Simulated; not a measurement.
## A series of single points on Co

System: Co (P6₃/mmc, 2 atoms in the cell).
Method: Kohn-Sham DFT of a periodic cell, PBE, all-electron LAPW, scalar-relativistic, spin-polarised.

The 7 runs differ only in the geometry, by an even scaling of the cell at fixed fractional positions. The structure derives from a Materials Project entry.

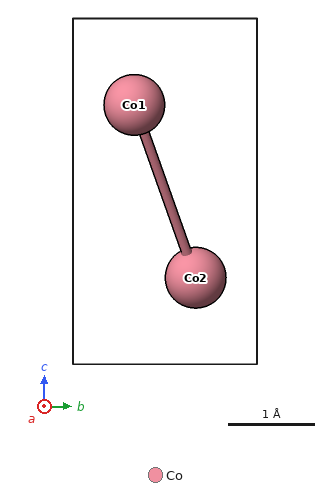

Figure 1. The structure of run 4 (ball-and-stick view of the cell of the calculation, along the a axis; atoms are numbered from 1 in the order of the input).

**Input of run 4**
```yaml
crystal:
  lattice:
    - [2.4719999032, 0.0, 0.0]
    - [-1.2359999516, 2.1408147143, 0.0]
    - [0.0, 0.0, 4.02114408]
  atoms:
    - { symbol: Co, position: [0.6666666667, 0.3333333333, 0.75], spin: 2.0 }
    - { symbol: Co, position: [0.3333333333, 0.6666666667, 0.25], spin: 2.0 }
kpoints:
  mp_grid: { grid: [12, 12, 7] }
scf:
  occupations: { method: fermi_dirac, width: 0.05 }
hamiltonian:
  xc: pbe
  pseudopotentials: { kind: all_electron, lapw: { basis_error: 0.0005 } }
magnetization:
  spin_polarized: true
output:
  forces: true
  stress: true
  eigenvalues: true
```

Command:
```bash
dft run input.yaml --threads 2 --pin off --max-ram 5120MiB --backend cpu --events-out ev --progress --plain --runs-dir out
```

Run 3 differs from it as follows:
```diff
-    - [2.4719999032, 0.0, 0.0]
-    - [-1.2359999516, 2.1408147143, 0.0]
-    - [0.0, 0.0, 4.02114408]
+    - [2.4554087999, 0.0, 0.0]
+    - [-1.2277044, 2.1264463974, 0.0]
+    - [0.0, 0.0, 3.9941557227]
```

**Results, with one run withheld**

```tsv
run	volume per atom (Å³)	free energy per atom, from the lowest run given (meV)	pressure (GPa)
1	10.002	52.02	20.71
2	10.215	28.56	14.75
3	10.427	?	?
4	10.640	3.24	4.65
5	10.853	0.00	0.31
6	11.066	2.22	−3.59
7	11.279	9.37	−7.12
```

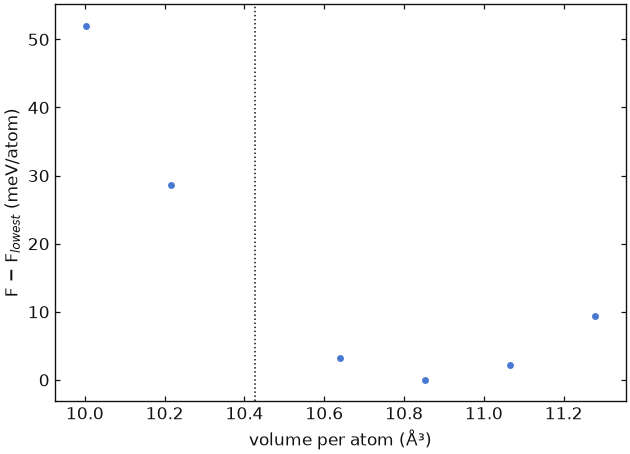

Figure 2. Free energy per atom of the runs given; the dotted line marks run 3.

Estimate the energy of run 3 from the others.

A cubic polynomial in V^(−2/3) (the Birch–Murnaghan form), fitted to the 6 runs given, misses them by at most 0.02 meV per atom. With x = V^(−2/3) − 0.20646 Å⁻², it reads F = 2.7086 + 2048.3 x + 3.8455e+05 x² + 1.92e+05 x³ (meV per atom). At run 3 it gives 12.59 meV per atom, and the run itself gives 12.55. The slope of the fit gives a pressure −dF/dV of 9.46 GPa there, and the run prints 9.45 GPa. The fit has its minimum at 10.870 Å³ per atom, where V d²F/dV² gives 208 GPa. Cell shape and fractional positions are held, so this is the stiffness under even scaling; the relaxed bulk modulus wasn't computed.

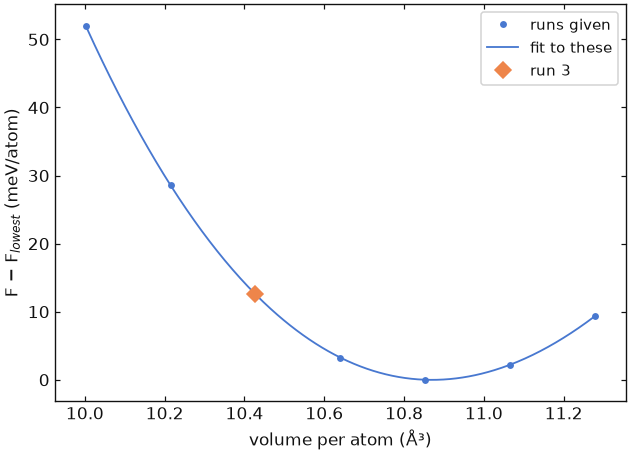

Figure 3. The fit and the withheld run.

**Output, shortened to warnings, some set-up lines, iterations and results (run 3)**
```
Basis set: ecut = 344.6827778792528 eV, 313 PW (Γ), exchange–correlation at level 2
Symmetry: 24 space group operations
k-points: 76 of 1008
Initial density: superposition of atomic densities (chi_scale 0.1, normalization cell)
[...]
SCF iter   1: F=—  HF=-75834.996696 eV  |F-HF|=—  |Δ(HF+E_count)|=         —  Δρ=1.96e-2 (↑1.96e-2 ↓1.96e-2)  dr2=1.01e-2  dr2_m=6.93e-2  M=3.213 μB ∫|m|=3.334 μB  β_m=0.30  …
SCF iter   2: F=—  HF=-75835.060610 eV  |F-HF|=—  |Δ(HF+E_count)|=   6.39e-2  Δρ=1.41e-2 (↑1.38e-2 ↓1.41e-2)  dr2=6.29e-3  dr2_m=3.54e-2  M=3.200 μB ∫|m|=3.358 μB  β_m=0.47  …
SCF iter   3: F=—  HF=-75835.122685 eV  |F-HF|=—  |Δ(HF+E_count)|=   6.21e-2  Δρ=5.90e-3 (↑5.60e-3 ↓5.90e-3)  dr2=1.56e-3  dr2_m=5.56e-3  M=3.163 μB ∫|m|=3.395 μB  β_m=0.44  …
SCF iter   4: F=—  HF=-75835.136599 eV  |F-HF|=—  |Δ(HF+E_count)|=   1.39e-2  Δρ=1.61e-3 (↑1.23e-3 ↓1.61e-3)  dr2=1.32e-4  dr2_m=3.43e-4  M=3.156 μB ∫|m|=3.429 μB  β_m=0.72  …
SCF iter   5: F=—  HF=-75835.139324 eV  |F-HF|=—  |Δ(HF+E_count)|=   2.73e-3  Δρ=2.37e-4 (↑1.91e-4 ↓2.37e-4)  dr2=1.42e-6  dr2_m=8.13e-6  M=3.161 μB ∫|m|=3.466 μB  β_m=0.80  …
SCF iter   6: F=—  HF=-75835.139401 eV  |F-HF|=—  |Δ(HF+E_count)|=   7.67e-5  Δρ=2.86e-5 (↑2.86e-5 ↓1.93e-5)  dr2=1.28e-7  dr2_m=7.06e-8  M=3.162 μB ∫|m|=3.472 μB  β_m=0.86  …
SCF iter   7: F=—  HF=-75835.139402 eV  |F-HF|=—  |Δ(HF+E_count)|=   6.90e-7  Δρ=6.06e-6 (↑3.07e-6 ↓6.06e-6)  dr2=5.77e-9  dr2_m=2.62e-9  M=3.162 μB ∫|m|=3.472 μB  β_m=0.86  …
SCF iter   8: F=-75835.139402 eV  HF=-75835.139402 eV  |F-HF|=1.09e-9  |Δ(HF+E_count)|=   3.61e-8  Δρ=1.66e-6 (↑9.59e-7 ↓1.66e-6)  dr2=2.44e-10  dr2_m=2.60e-10  M=3.162 μB …
SCF 1 converged in 8 iterations: F = -75835.139402 eV  dr2 = 2.44e-10
SCF converged after 8 iterations
Magnetization: 3.1622 μB (18.5811 up, 15.4189 down)
Absolute magnetization: 3.4722 μB (∫|ρ↑−ρ↓|)
Spin contamination: 0.0509 ħ² per cell (⟨S²⟩ above its minimum at these occupations)
Per-site moments (μB) at R_I (Å): [(1.6327259919206263, 1.2245404509201532), (1.6327259919206263, 1.2245404509201532)]
Free energy (F): -75835.139402 eV
Harris-Foulkes:  -75835.139402 eV  (|F-HF|=1.09e-9)
Internal energy: -75835.123711 eV  (E = F + TS)
E sigma→0 (E₀):  -75835.131557 eV
Entropy (-TS):   -0.015690 eV (-7.845 meV/atom)
Fermi energy:    20.006911 eV
--- Per-component energies (eV) ---
  E_band       = -444.920696
  E_kinetic    = 76966.897795
  E_xc         = -3250.454015
  E_electrostatic = -149551.567492  (all electrons and nuclei)
  E_smearing   = -0.015690  (= −TS)
  E_closure    = 0.000000  (closes the sum)
  E_atoms      = -75818.578525  (free atoms, spherical and without spin; not in F)
  Σ components = -75835.139402   (vs F -75835.139402, Δ=0.00e0)
  Basis errors (estimates in eV, not in F): energy 9.4e-5 per atom: plane waves 8.6e-5 (6.2e-5 summed), levels above the bands 1.2e-89, relativity 2.4e-8, radial functions 8.6e-6, core shells 1.3e-9; eigenvalues (radial functions only) 1.0e-6; not estimated: angular momenta, meshes, grids; target …
--- Forces (eV/Å), atoms counted from 1 ---
  atom   1  Co    -0.00000000    -0.00000000     0.00000000
  atom   2  Co     0.00000000     0.00000000     0.00000000
  max |Σ_I F_I| component: 1.85e-17 eV/Å
--- Stress (GPa, compression-positive) ---
       10.389167      -0.000000      -0.000000
       -0.000000      10.389167      -0.000000
       -0.000000      -0.000000       7.566451
  P = ⅓ Tr σ = 9.4483 GPa (94.483 kbar)
```

Time and hardware: 7 timed runs behind this (PBE single point; inputs of 2 atoms) took 22 to 24 s of wall time each (median 23 s), on 2 threads of Arm Neoverse V1. The hosts were shared, and the program was a development build.
